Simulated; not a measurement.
**The interstitial B_i (void) in AlN (F-43m) at charge 0**

Wanted: the geometry of B_i (void) at charge 0 in AlN (F-43m), and the states that it brings. We take a cell of 54 host atoms with 1 B put in.

Main program and level: unnamed code; plane-wave PAW DFT, r2SCAN; relaxation and single points of a defect supercell.

### Step 1. Set-up

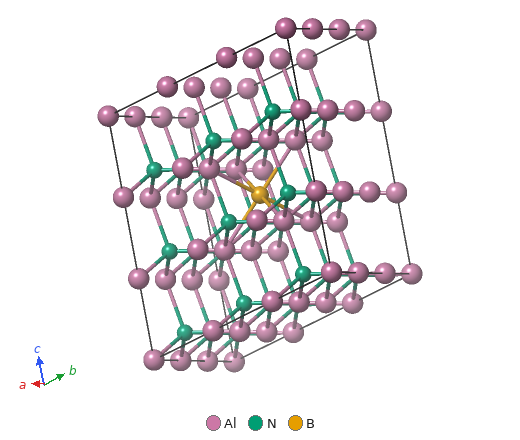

Start, viewed slightly off an axis; aluminium pink, nitrogen teal, boron orange. Bonds to atoms that aren't drawn are left out. Some periodic images of atoms are drawn too.

The cell holds 55 atoms: 27 Al, 27 N and 1 B. Its edges and angles: a = 9.269 Å, b = 9.269 Å, c = 9.269 Å, α = 60.0°, β = 60.0°, γ = 60.0°. It derives from AlN (space group F-43m). Nearest the centre at fractional (0.167, 0.833, 0.833): B55 at 0.00 Å, N18 at 1.89 Å, N36 at 1.89 Å, N14 at 1.89 Å, N6 at 1.89 Å, Al35 at 2.18 Å, Al31 at 2.18 Å, Al23 at 2.18 Å.

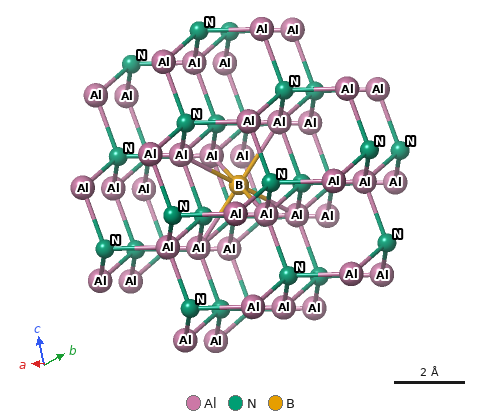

The atoms within 5 Å of the centre.

Coordinates:

```xyz
55
Lattice="0.0000 6.5542 6.5542 6.5542 0.0000 6.5542 6.5542 6.5542 0.0000" Properties=species:S:1:pos:R:3 pbc="T T T"
Al    0.0000    0.0000    0.0000
N     1.0924    1.0924    1.0924
Al    2.1847    2.1847    0.0000
N     3.2771    3.2771    1.0924
Al    4.3695    4.3695    0.0000
N     5.4618    5.4618    1.0924
Al    2.1847    0.0000    2.1847
N     3.2771    1.0924    3.2771
Al    4.3695    2.1847    2.1847
N     5.4618    3.2771    3.2771
Al    6.5542    4.3695    2.1847
N     7.6466    5.4618    3.2771
Al    4.3695    0.0000    4.3695
N     5.4618    1.0924    5.4618
Al    6.5542    2.1847    4.3695
N     7.6466    3.2771    5.4618
Al    8.7389    4.3695    4.3695
N     9.8313    5.4618    5.4618
Al    0.0000    2.1847    2.1847
N     1.0924    3.2771    3.2771
Al    2.1847    4.3695    2.1847
N     3.2771    5.4618    3.2771
Al    4.3695    6.5542    2.1847
N     5.4618    7.6466    3.2771
Al    2.1847    2.1847    4.3695
N     3.2771    3.2771    5.4618
Al    4.3695    4.3695    4.3695
N     5.4618    5.4618    5.4618
Al    6.5542    6.5542    4.3695
N     7.6466    7.6466    5.4618
Al    4.3695    2.1847    6.5542
N     5.4618    3.2771    7.6466
Al    6.5542    4.3695    6.5542
N     7.6466    5.4618    7.6466
Al    8.7389    6.5542    6.5542
N     9.8313    7.6466    7.6466
Al    0.0000    4.3695    4.3695
N     1.0924    5.4618    5.4618
Al    2.1847    6.5542    4.3695
N     3.2771    7.6466    5.4618
Al    4.3695    8.7389    4.3695
N     5.4618    9.8313    5.4618
Al    2.1847    4.3695    6.5542
N     3.2771    5.4618    7.6466
Al    4.3695    6.5542    6.5542
N     5.4618    7.6466    7.6466
Al    6.5542    8.7389    6.5542
N     7.6466    9.8313    7.6466
Al    4.3695    4.3695    8.7389
N     5.4618    5.4618    9.8313
Al    6.5542    6.5542    8.7389
N     7.6466    7.6466    9.8313
Al    8.7389    8.7389    8.7389
N     9.8313    9.8313    9.8313
B    10.9236    6.5542    6.5542
```

Screening for the image-charge correction: ε∞ = 4.64, ε0 = 8.51, computed on the host (DFPT, PBEsol, on the r2SCAN cell), and a cell off the functional's own equilibrium shifts the ionic part.

The cell's shortest repeat is 9.3 Å.

Spin is on, and the cell's moment is fixed at 1 μB.

### Step 2. Relaxing the atoms, r2SCAN

Random displacements of about 0.05 Å break the site symmetry at the start, so that the relaxation can reach a distorted minimum if there is one. Forces are taken at one point at (¼, ¼, ¼). The electron count is odd, so at least one spin is unpaired; this run locks the moment at 1 μB.

q0_M1.relax/input.yaml

```yaml
crystal:
  lattice:
    - [0.0, 2.18472995, 2.18472995]
    - [2.18472995, 0.0, 2.18472995]
    - [2.18472995, 2.18472995, 0.0]
  atoms:
    - { symbol: Al, position: [0.0, 0.0, 0.0] }
    - { symbol: "N", position: [0.25, 0.25, 0.25] }
  supercell: [3, 3, 3]
  defects:
    - { interstitial: { symbol: B, position: [0.166667, 0.833333, 0.833333] } }
basis:
  ecutwfc: 500
  xc_grid: 2
hamiltonian:
  xc: r2scan
  pseudopotentials: { kind: paw, paw: { folder: soft_1 } }
kpoints:
  mp_grid: { grid: [1, 1, 1], shift: [0.25, 0.25, 0.25] }
magnetization:
  spin_polarized: true
  initial_magnetization: 1
  spin_locking: { lock_magnetization: hard }
scf:
  occupations: { method: fixed }
  max_iter: 60
output:
  forces: true
  charged_corrections: { epsilon: 4.64, static_epsilon: 8.51 }
relax:
  f_tol: 0.02
  max_steps: 80
  random_displacement: { amplitude: 0.05, seed: 1115 }
checkpoint:
  write: "../q0_M1.relax.run"
  compress: false
  write_wavefunctions: true
  write_every: 100000
```

On the command line:

```bash
$ dft run input.yaml --threads 4 --pin off --max-ram 7536MiB --backend cpu --events-out ev --progress --plain --runs-dir out
```

Numbers of over 12 decimals in the logs are rounded to 6 here.

What it wrote:

```text
[... repeated set-up lines and file paths are left out, and long positions are rounded to six places ...]
Warning: This run holds its total moment fixed (magnetization.spin_locking.lock_magnetization: hard) and mixes its density by anderson or broyden (scf.mixing.algorithm, typed or taken by auto). [...]
Engine: dft, aarch64-unknown-linux-gnu
Pseudopotentials: kind: paw
Pseudopotential: Al, paw, valence charge 3, recommended cutoff 500 eV (meta_gga), soft_1/Al.paw
Pseudopotential: N, paw, valence charge 5, recommended cutoff 500 eV (meta_gga), soft_1/N.paw
Pseudopotential: B, paw, valence charge 3, recommended cutoff 500 eV (meta_gga), soft_1/B.paw
Functional definition: r2SCAN
  parameter k0 = 0.174
  parameter k1 = 0.065
  parameter a1 = 4.9479
  exchange = r2scan_x(k0 = k0, k1 = k1, a1 = a1)
  correlation = r2scan_c
Crystal: 55 atoms, lattice volume = 563.102 Å³
Basis set: ecut = 500 eV, 14331 PW (Γ), exchange–correlation on 144×144×144 points (8 copies of the dense FFT grid, shifted against one another)
Bands: 165, of which v1, the nominal top of the filled ones, is band 110 counted from 1 (109 counted from 0)
Symmetry: 1 space group operations
k-points: 1
Non-local potential: Al, projectors of the file, l = 0: 2, l = 1: 2, l = 2: 1
Non-local potential: N, projectors of the file, l = 0: 2, l = 1: 2, l = 2: 1
Non-local potential: B, projectors of the file, l = 0: 2, l = 1: 2, l = 2: 1
PAW form: soft (Blöchl's): semilocal exchange-correlation on the pseudo side does not see the compensation charge
PAW frozen core: Al, regenerated for the run's functional (the file was generated under x = pbe(κ = 0.804, μ = 0.219515), c = pbe(β = 0.066725))
PAW frozen core: N, regenerated for the run's functional (the file was generated under x = pbe(κ = 0.804, μ = 0.219515), c = pbe(β = 0.066725))
PAW frozen core: B, regenerated for the run's functional (the file was generated under x = pbe(κ = 0.804, μ = 0.219515), c = pbe(β = 0.066725))
PAW one-centre angular grid: Al, 302 points (default); XC on 160 Gauss nodes
PAW one-centre angular grid: N, 302 points (default); XC on 160 Gauss nodes
PAW one-centre angular grid: B, 302 points (default); XC on 223 of its mesh's 2233 points in the sphere
Initial density: superposition of atomic densities (chi_scale 0.1, normalization cell, long waves kept (reshape's long-wave potential 0.03 eV rms))
Starting moments: Σ|m| = 1 μB on 55 of 55 sites
Initial wavefunctions: pseudopotential atomic-orbital guess
Functional: x = r2scan, c = r2scan; τ floored in thin density (d = 2e-4 eV/Å³)
SCF iter   1: F=—  HF=-25237.078572 eV  |F-HF|=—  |Δ(HF+E_count)|=         —  Δρ=6.79e-2 (↑6.75e-2 ↓6.79e-2)  dr2=1.27e2  dr2_τ=3.72e0  dr2_m=9.44e-2  M=1.000 μB ∫|m|=1.005 μB  β_m=1.20  ethr=3.10e-3  ⟨swp⟩=4.0  Hψ=1090  notcnv=0  defer=106
preconditioner: auto → Resta (q_TF=auto, 2.331 Å⁻¹)  ε∞=3.3  [insulator: Δε(μ)=0.093 eV  Ē_g=15.205 eV  n_scr=112 (ndim 8)  ℏωp=23.2 eV  f_vac=0.000  ε∞_Penn≈3.3]
spin=Collinear: Resta preconditioning applied to the charge; magnetization (m = ρ↑ − ρ↓) channel mixes plain (no charge-response kernel on spin).
SCF iter   2: F=—  HF=-25212.426056 eV  |F-HF|=—  |Δ(HF+E_count)|=    2.47e1  Δρ=3.52e-2 (↑3.52e-2 ↓3.51e-2)  dr2=3.47e1  dr2_τ=2.84e-1  dr2_m=9.37e-3  M=1.000 μB ∫|m|=1.188 μB  β_m=1.20  ethr=3.10e-3  ⟨swp⟩=3.0  Hψ=582  notcnv=0  defer=107  κ⁻¹=1.0e0(r=1)
SCF iter   3: F=—  HF=-25208.433874 eV  |F-HF|=—  |Δ(HF+E_count)|=    3.99e0  Δρ=1.77e-2 (↑1.76e-2 ↓1.77e-2)  dr2=4.29e0  dr2_τ=4.62e-2  dr2_m=7.98e-3  M=1.000 μB ∫|m|=1.502 μB  β_m=1.20  ethr=3.10e-3  ⟨swp⟩=3.0  Hψ=522  notcnv=0  defer=107  κ⁻¹=6.2e-2(r=2)
SCF iter   4: F=—  HF=-25208.961698 eV  |F-HF|=—  |Δ(HF+E_count)|=   5.28e-1  Δρ=1.19e-2 (↑1.18e-2 ↓1.19e-2)  dr2=1.55e0  dr2_τ=2.31e-2  dr2_m=1.25e-2  M=1.000 μB ∫|m|=1.935 μB  β_m=1.20  ethr=1.96e-3  ⟨swp⟩=2.0  Hψ=295  notcnv=0  defer=107  κ⁻¹=6.7e-3(r=3)
SCF iter   5: F=—  HF=-25209.187884 eV  |F-HF|=—  |Δ(HF+E_count)|=   2.26e-1  Δρ=3.02e-3 (↑3.02e-3 ↓2.91e-3)  dr2=1.23e-1  dr2_τ=1.57e-3  dr2_m=9.48e-3  M=1.000 μB ∫|m|=2.500 μB  β_m=1.20  ethr=7.10e-4  ⟨swp⟩=4.0  Hψ=466  notcnv=0  defer=107  κ⁻¹=7.2e-4(r=4)
SCF iter   6: F=—  HF=-25209.231886 eV  |F-HF|=—  |Δ(HF+E_count)|=   4.40e-2  Δρ=1.73e-3 (↑1.73e-3 ↓1.59e-3)  dr2=4.94e-2  dr2_τ=4.38e-4  dr2_m=2.02e-3  M=1.000 μB ∫|m|=2.442 μB  β_m=1.20  ethr=5.61e-5  ⟨swp⟩=3.0  Hψ=572  notcnv=0  defer=107  κ⁻¹=5.8e-4(r=5)
SCF iter   7: F=—  HF=-25209.244238 eV  |F-HF|=—  |Δ(HF+E_count)|=   1.24e-2  Δρ=1.01e-3 (↑9.16e-4 ↓1.01e-3)  dr2=1.79e-2  dr2_τ=1.27e-4  dr2_m=4.34e-4  M=1.000 μB ∫|m|=2.452 μB  β_m=1.20  ethr=2.26e-5  ⟨swp⟩=3.5  Hψ=463  notcnv=0  defer=107  κ⁻¹=1.3e-4(r=6)
SCF iter   8: F=—  HF=-25209.247719 eV  |F-HF|=—  |Δ(HF+E_count)|=   3.48e-3  Δρ=6.87e-4 (↑6.87e-4 ↓6.02e-4)  dr2=6.62e-3  dr2_τ=5.14e-5  dr2_m=4.93e-4  M=1.000 μB ∫|m|=2.466 μB  β_m=1.20  ethr=8.15e-6  ⟨swp⟩=3.0  Hψ=460  notcnv=0  defer=107  κ⁻¹=3.0e-5(r=7)
SCF iter   9: F=—  HF=-25209.251894 eV  |F-HF|=—  |Δ(HF+E_count)|=   4.18e-3  Δρ=7.06e-4 (↑7.06e-4 ↓4.15e-4)  dr2=5.59e-3  dr2_τ=3.36e-5  dr2_m=4.55e-4  M=1.000 μB ∫|m|=2.453 μB  β_m=1.20  ethr=3.02e-6  ⟨swp⟩=3.0  Hψ=555  notcnv=0  defer=107  κ⁻¹=6.5e-6(r=8)
SCF iter  10: F=—  HF=-25209.253513 eV  |F-HF|=—  |Δ(HF+E_count)|=   1.62e-3  Δρ=6.71e-4 (↑6.71e-4 ↓4.16e-4)  dr2=5.35e-3  dr2_τ=2.92e-5  dr2_m=3.79e-4  M=1.000 μB ∫|m|=2.444 μB  β_m=1.20  ethr=2.55e-6  ⟨swp⟩=3.0  Hψ=457  notcnv=0  defer=107  κ⁻¹=2.5e-6(r=8)
SCF iter  11: F=—  HF=-25209.255392 eV  |F-HF|=—  |Δ(HF+E_count)|=   1.88e-3  Δρ=5.77e-4 (↑5.77e-4 ↓4.36e-4)  dr2=4.30e-3  dr2_τ=2.42e-5  dr2_m=2.91e-4  M=1.000 μB ∫|m|=2.437 μB  β_m=1.20  ethr=2.44e-6  ⟨swp⟩=3.0  Hψ=458  notcnv=0  defer=107  κ⁻¹=1.7e-5(r=8)
SCF iter  12: F=—  HF=-25209.258778 eV  |F-HF|=—  |Δ(HF+E_count)|=   3.39e-3  Δρ=4.93e-4 (↑3.57e-4 ↓4.93e-4)  dr2=2.56e-3  dr2_τ=1.92e-5  dr2_m=2.51e-4  M=1.000 μB ∫|m|=2.428 μB  β_m=1.20  ethr=1.96e-6  ⟨swp⟩=3.0  Hψ=622  notcnv=0  defer=107  κ⁻¹=7.2e-6(r=8)
SCF iter  13: F=—  HF=-25209.258643 eV  |F-HF|=—  |Δ(HF+E_count)|=   1.35e-4  Δρ=4.38e-4 (↑4.38e-4 ↓3.59e-4)  dr2=2.24e-3  dr2_τ=1.83e-5  dr2_m=2.13e-4  M=1.000 μB ∫|m|=2.423 μB  β_m=1.20  ethr=1.17e-6  ⟨swp⟩=2.0  Hψ=455  notcnv=0  defer=107  κ⁻¹=1.5e-4(r=8)
SCF iter  14: F=—  HF=-25209.261755 eV  |F-HF|=—  |Δ(HF+E_count)|=   3.11e-3  Δρ=4.10e-4 (↑2.76e-4 ↓4.10e-4)  dr2=1.83e-3  dr2_τ=1.29e-5  dr2_m=1.92e-4  M=1.000 μB ∫|m|=2.420 μB  β_m=1.20  ethr=1.02e-6  ⟨swp⟩=3.5  Hψ=674  notcnv=0  defer=107  κ⁻¹=3.2e-4(r=8)
[...]
relax step  13: F+E_penalty+E_count = -25214.53692456 eV  Δ(F+E_penalty+E_count) = -2.048e-3 eV  max|allowed force component| = 6.235e-2 eV/Å  Δτ_max = 0.0168 Å  (7 SCF iters, dr2 threshold 4.75e-6 eV, accepted)
relax step  14: F+E_penalty+E_count = -25214.53708380 eV  Δ(F+E_penalty+E_count) = -1.592e-4 eV  max|allowed force component| = 3.389e-2 eV/Å  Δτ_max = 0.0034 Å  (7 SCF iters, dr2 threshold 4.52e-7 eV, accepted)
SCF iter   1: F=—  HF=-25214.537353 eV  |F-HF|=—  |Δ(HF+E_count)|=         —  Δρ=2.54e-4 (↑2.54e-4 ↓2.37e-4)  dr2=1.26e-3  dr2_τ=5.55e-4  dr2_m=6.65e-5  M=1.000 μB ∫|m|=1.164 μB  β_m=1.20  ethr=6.37e-6  ⟨swp⟩=5.0  Hψ=656  notcnv=0  defer=107
SCF iter   2: F=—  HF=-25214.537545 eV  |F-HF|=—  |Δ(HF+E_count)|=   1.92e-4  Δρ=1.60e-4 (↑1.60e-4 ↓1.60e-4)  dr2=6.56e-4  dr2_τ=1.53e-6  dr2_m=2.17e-6  M=1.000 μB ∫|m|=1.165 μB  β_m=1.20  ethr=5.75e-7  ⟨swp⟩=2.0  Hψ=566  notcnv=0  defer=107  κ⁻¹=1.0e0(r=1)
SCF iter   3: F=—  HF=-25214.537416 eV  |F-HF|=—  |Δ(HF+E_count)|=   1.29e-4  Δρ=8.74e-5 (↑8.45e-5 ↓8.74e-5)  dr2=1.69e-4  dr2_τ=5.63e-7  dr2_m=7.17e-7  M=1.000 μB ∫|m|=1.165 μB  β_m=1.20  ethr=2.99e-7  ⟨swp⟩=2.0  Hψ=420  notcnv=0  defer=102  κ⁻¹=2.0e-1(r=2)
SCF iter   4: F=—  HF=-25214.537396 eV  |F-HF|=—  |Δ(HF+E_count)|=   2.01e-5  Δρ=3.30e-5 (↑3.09e-5 ↓3.30e-5)  dr2=1.79e-5  dr2_τ=1.64e-7  dr2_m=3.52e-7  M=1.000 μB ∫|m|=1.165 μB  β_m=1.20  ethr=7.72e-8  ⟨swp⟩=2.0  Hψ=447  notcnv=0  defer=102  κ⁻¹=1.3e-2(r=3)
SCF iter   5: F=—  HF=-25214.537154 eV  |F-HF|=—  |Δ(HF+E_count)|=   2.43e-4  Δρ=1.29e-5 (↑1.29e-5 ↓1.29e-5)  dr2=2.95e-6  dr2_τ=2.18e-8  dr2_m=4.61e-8  M=1.000 μB ∫|m|=1.165 μB  β_m=1.20  ethr=8.18e-9  ⟨swp⟩=2.5  Hψ=448  notcnv=0  defer=102  κ⁻¹=1.9e-3(r=4)
SCF iter   6: F=—  HF=-25214.537154 eV  |F-HF|=—  |Δ(HF+E_count)|=   5.12e-7  Δρ=7.55e-6 (↑7.29e-6 ↓7.55e-6)  dr2=9.21e-7  dr2_τ=7.27e-9  dr2_m=1.18e-8  M=1.000 μB ∫|m|=1.165 μB  β_m=1.20  ethr=1.35e-9  ⟨swp⟩=2.0  Hψ=447  notcnv=0  defer=102  κ⁻¹=6.0e-4(r=5)
SCF iter   7: F=—  HF=-25214.537154 eV  |F-HF|=—  |Δ(HF+E_count)|=   3.05e-7  Δρ=2.90e-6 (↑2.76e-6 ↓2.90e-6)  dr2=1.15e-7  dr2_τ=1.16e-9  dr2_m=2.30e-9  M=1.000 μB ∫|m|=1.165 μB  β_m=1.20  ethr=4.20e-10  ⟨swp⟩=2.0  Hψ=447  notcnv=0  defer=102  κ⁻¹=8.2e-5(r=6)
SCF iter   8: F=-25214.537154 eV  HF=-25214.537154 eV  |F-HF|=4.50e-9  |Δ(HF+E_count)|=   5.60e-8  Δρ=1.11e-6 (↑1.11e-6 ↓1.08e-6)  dr2=2.00e-8  dr2_τ=1.51e-10  dr2_m=1.42e-10  M=1.000 μB ∫|m|=1.165 μB  ethr=4.57e-11  ⟨swp⟩=4.0  Hψ=779  notcnv=0
SCF 15 converged in 8 iterations: F = -25214.537154 eV  dr2 = 2.00e-8
relax step  15: F+E_penalty+E_count = -25214.53715441 eV  Δ(F+E_penalty+E_count) = -7.061e-5 eV  max|allowed force component| = 1.312e-2 eV/Å  Δτ_max = 0.0092 Å  (8 SCF iters, accepted)
NSCF: frozen V_eff on 1 k-points
the band table was solved once a step of the walk had ended and its energy, with any forces and stress, was formed, with the checks that follow a solve (1949 applications of the Hamiltonian). They found nothing against the state; [...]
iter 1 solved again at ethr=9.14e-12 eV; its pass at ethr=3.10e-3 eV (dr2=2.00e-8 eV) is discarded
SCF iter   1: F=—  HF=-25214.537154 eV  |F-HF|=—  |Δ(HF+E_count)|=         —  Δρ=1.11e-6 (↑1.11e-6 ↓1.08e-6)  dr2=2.00e-8  dr2_τ=1.51e-10  dr2_m=1.42e-10  M=1.000 μB ∫|m|=1.165 μB  β_m=1.20  ethr=9.14e-12  ⟨swp⟩=1.0  Hψ=918  notcnv=0
SCF iter   2: F=-25214.537154 eV  HF=-25214.537154 eV  |F-HF|=3.61e-9  |Δ(HF+E_count)|=   3.46e-9  Δρ=8.16e-7 (↑8.14e-7 ↓8.16e-7)  dr2=1.10e-8  dr2_τ=7.51e-11  dr2_m=8.04e-12  M=1.000 μB ∫|m|=1.165 μB  ethr=9.14e-12  ⟨swp⟩=2.5  Hψ=558  notcnv=0
SCF 16 converged in 2 iterations: F = -25214.537154 eV  dr2 = 1.10e-8
NSCF: frozen V_eff on 1 k-points
the band table was solved once a step of the walk had ended and its energy, with any forces and stress, was formed, with the checks that follow a solve (1272 applications of the Hamiltonian). They found nothing against the state; [...]
SCF converged after 2 iterations
Stability not checked: this state was not tested for a lower state beside it, because the mixer in use, unlike msr1, does not test its closes by its own steps (another_mixer; see scf.mixing.algorithm and scf.lower_state_search)
Magnetization: 1.0000 μB (110.0000 up, 109.0000 down)
Absolute magnetization: 1.1687 μB (∫|ρ↑−ρ↓|, with the PAW one-centre terms)
Spin contamination: 0.0107 ħ² per cell (⟨S²⟩ above its minimum at these occupations)
Per-site moments (μB) at R_I (Å): [(-0.00040288, 0.761515), (-0.000280769, 0.774934), (0.00012618, 0.778046), [... 52 left out ...]
Free energy (F): -25214.537154 eV
Harris-Foulkes:  -25214.537154 eV  (|F-HF|=3.61e-9)
Internal energy: -25214.537154 eV  (E = F + TS)
E sigma→0 (E₀):  -25214.537154 eV
Fermi energy:    10.141413 (↑ 10.141413, ↓ 8.995284) eV
--- Per-component energies (eV) ---
  E_band       = 350.932282
  E_kinetic    = 4331.737656
  E_local      = -5715.017077  (includes V_loc(G=0)·N_el)
  E_nonlocal   = 1185.932550
  E_hartree    = 2137.356601
  E_xc         = -2635.463121
  E_vxc        = -3229.502964  (∫ρ·V_xc dr)
  E_paw        = -16415.974870  (= ΣΔE_a)
  E_vpaw       = -668.941010  (= ΣTr[D̂ρ^β])
  E_aug_tail   = 0.000010  (compensation charges beyond the density's cutoff)
  E_vtau       = 172.009880  (kinetic-family band-sum trace: ∫τ·v_τ [+ j·A + Jᵃ·Aᵃ] dr)
  E_ewald      = -8100.669292
  E_core_change = -2.439611  (= ΣΔE_core)
  E_smearing   = -0.000000  (= −TS)
  E_closure    = -0.000000  (closes the sum)
  Σ components = -25214.537154   (vs F -25214.537154, Δ=0.00e0)
--- Forces (eV/Å), atoms counted from 1 ---
  atom   1  Al     0.01016597     0.00749312    -0.00645690
  atom   2  N     -0.00438209     0.00117434     0.00088815
  [... 2 atoms left out ...]
  atom   5  Al    -0.00620220    -0.00876293    -0.00176066
  atom   6  N     -0.00747641     0.00906512    -0.00241334
  [... 6 atoms left out ...]
  atom  13  Al    -0.00313616     0.00808844     0.01327400
  atom  14  N      0.00837849    -0.00000071    -0.00566141
  [... 3 atoms left out ...]
  atom  18  N      0.00192321    -0.00531780     0.00883949
  [... 4 atoms left out ...]
  atom  23  Al    -0.00600738    -0.00618282    -0.00224099
  [... 7 atoms left out ...]
  atom  31  Al    -0.00853265    -0.00710314    -0.00312518
  [... 3 atoms left out ...]
  atom  35  Al    -0.00236481    -0.00337482     0.00159984
  atom  36  N      0.00122191    -0.00489533    -0.00321819
  [... 18 atoms left out ...]
  atom  55  B      0.00532859     0.00664779     0.00049160
  max |Σ_I F_I| component: 8.04e-3 eV/Å
--- Band table (eV) ---
  k-point 0 ↑: bands = ["-9.3656", "-8.5383", "-8.0523", "-7.8888", [... 157 left out ...] "18.4806", "18.5877", "18.7357", "18.8614"]
  k-point 0 ↓: bands = ["-9.2421", "-8.5028", "-8.0248", "-7.8622", [... 157 left out ...] "18.5260", "18.6282", "18.7712", "18.8974"]
--- Relaxed structure (15 steps of the walk, 15 accepted, 0 SCFs on fresh bases) ---
  F+E_penalty+E_count = -25214.53715441 eV   max|allowed force component| = 1.312e-2 eV/Å
  atoms:
    - { symbol: Al, position: [-0.007315, 0.003792, 0.010361] }
    - { symbol: N, position: [0.082132, 0.087406, 0.086524] }
    [... 2 atoms left out ...]
    - { symbol: Al, position: [0.003456, 0.006673, 0.662692] }
    - { symbol: N, position: [0.079875, 0.085286, 0.756801] }
    [... 6 atoms left out ...]
    - { symbol: Al, position: [0.009544, 0.664655, 0.016622] }
    - { symbol: N, position: [0.049549, 0.763148, 0.127798] }
    [... 3 atoms left out ...]
    - { symbol: N, position: [0.108253, 0.755182, 0.742026] }
    [... 4 atoms left out ...]
    - { symbol: Al, position: [0.329569, 0.002881, 0.660676] }
    [... 7 atoms left out ...]
    - { symbol: Al, position: [0.299158, 0.658472, 0.034347] }
    [... 3 atoms left out ...]
    - { symbol: Al, position: [0.367028, 0.645630, 0.619077] }
    - { symbol: N, position: [0.413035, 0.754817, 0.713194] }
    [... 18 atoms left out ...]
    - { symbol: B, position: [0.241032, 0.715506, 0.830319] }
```

Elapsed: 5.2 min, on 4 threads of Arm Neoverse V1, shared host; peak memory 1.8 GiB.

(Continued in part 2 of 2.)

[Logs are printed without paths, hosts, clocks, repeated set-up lines and the standing remarks that a program may print on its own settings, such as how far it seeks lower states.]

[Hosts, paths, dates, database ids (printed as entryN), source tags and the programs' standing remarks are cut or masked in the printed files.]

[A defect's name tells the site on which it was built; relaxed atoms can leave that site.]

[For some hosts the program warned that the k-mesh of the response run may be too coarse for force constants and the static dielectric constant; such warnings are not shown here.]
